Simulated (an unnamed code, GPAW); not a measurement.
# Locating the muon in NaBF4

Positive muons stop in NaBF4. The zero-field polarisation below is simulated for a site relaxed by PBE, from the dipoles of the nearest spin-1/2 nuclei alone.

Zero field, powder, muon with the nuclei of the cluster table alone, static positions. Muon polarisation, P(t) against time:

| time (μs) | muon polarisation, P(t) |
| --- | --- |
| 0 | 1 |
| 2 | 0.645 |
| 4 | 0.264 |
| 6 | 0.121 |
| 8 | 0.158 |
| 10 | 0.313 |
| 12 | 0.532 |
| 14 | 0.462 |

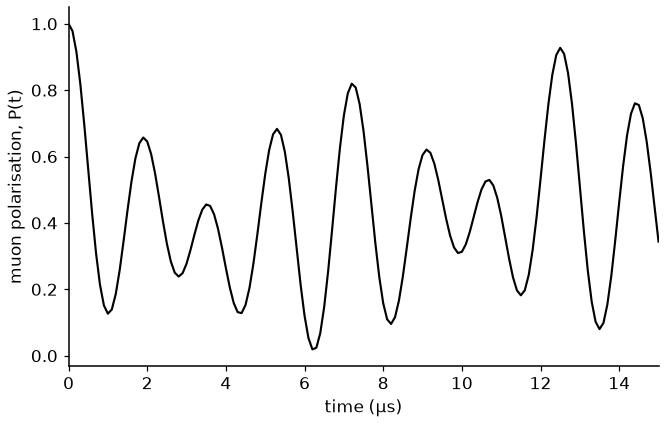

Muon polarisation, P(t), plotted against time.

**Question.** Which nuclei are coupled to the muon, and how far away are they?

The cluster is ¹⁹F at 1.10 Å and ¹⁹F at 1.22 Å. The muon's nearest atoms: F 1.10 Å, F 1.22 Å, B 2.25 Å, B 2.29 Å. Other geometries may fit nearly as well.

Measured cost: 30 s on 4 threads of Arm Neoverse V1, shared host (unnamed code, relaxation of atoms, PBE, Na4B4HF16, 25 atoms, charge +1, k-mesh 2×2×1, cutoff 420 eV).

[Hosts, paths, dates, database ids (printed as entryN), source tags and the programs' standing remarks are cut or masked in the printed files.]
